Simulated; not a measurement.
## Electronic structure of NdC₂ in real space

```yaml
crystal:
  lattice:
    - [3.83873, 0.00000, 0.00000]
    - [0.00000, 3.83873, 0.00000]
    - [0.00000, 0.00000, 6.42132]
  atoms:
    - { symbol: C, position: [0.00000, 0.00000, 0.39900] }
    - { symbol: C, position: [0.50000, 0.50000, 0.89900] }
    - { symbol: C, position: [0.50000, 0.50000, 0.10100] }
    - { symbol: C, position: [0.00000, 0.00000, 0.60100] }
    - { symbol: Nd, position: [0.00000, 0.00000, 0.00000] }
    - { symbol: Nd, position: [0.50000, 0.50000, 0.50000] }
```

Space group I4/mmm; the SCF solution may not be the lowest one; Hubbard U of 6.76 eV on Nd f only; site moments Nd: +3.0 μB and −3.0 μB in one cell of 6 atoms (antiferromagnetic in this solution, which needn't be the ground state, with nearest magnetic neighbours parallel and the sign changing further off); spin-polarised.

Method: DFT, PAW plane waves, r2SCAN+U.

Core electrons are frozen (PAW), and the valence fields are smoothed inside the atomic spheres.

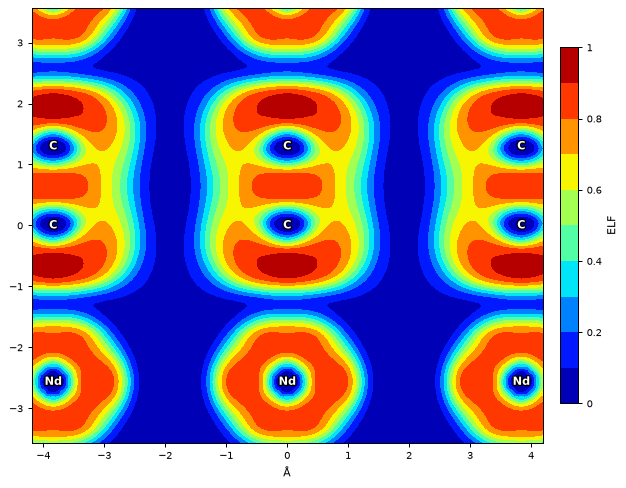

Figure 1. Electron localisation function on the (010) plane of the conventional cell.

What do the fields say about this system?

- Atoms in the plane: C and Nd.
- C–C (1.30 Å): the ELF peaks at about 0.90 between the atoms.
- Nd–C (2.56 Å): the ELF peaks at about 0.95 in the valence shell of C, 0.8 Å from its nucleus, and drops to about 0.15 between the two atoms: no shared electron pair shows on this line.
- The features right at Nd lie inside the PAW spheres, where the map follows smoothed inner orbitals and isn't to be read closely.

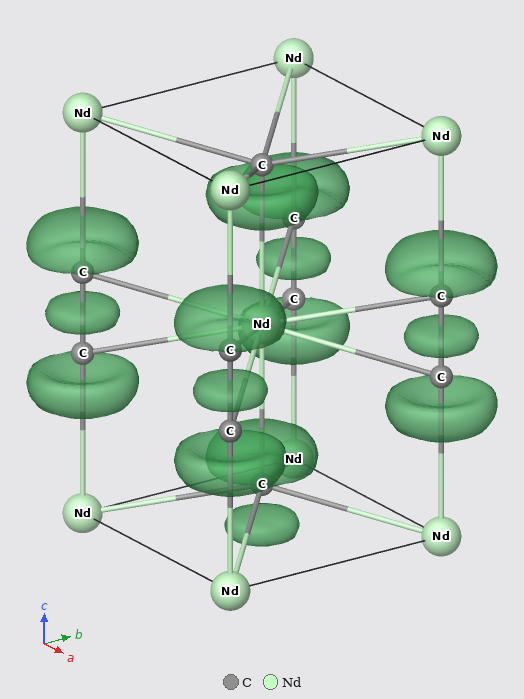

Figure 2. Isosurface of the ELF at 0.8 (green), seen at an oblique angle. Core shells are left out. Sticks mark near contacts.

Where are the electrons localised?

The surface consists of two regions between bonded C–C atoms and four lobes of the valence shell of C pointing towards Nd, counted in one cell of 6 atoms. Any copies at cell faces, edges or corners count once.

The run behind this (6 atoms in its input) needed 3.4 min on one thread (processor not recorded). The program was a development build.
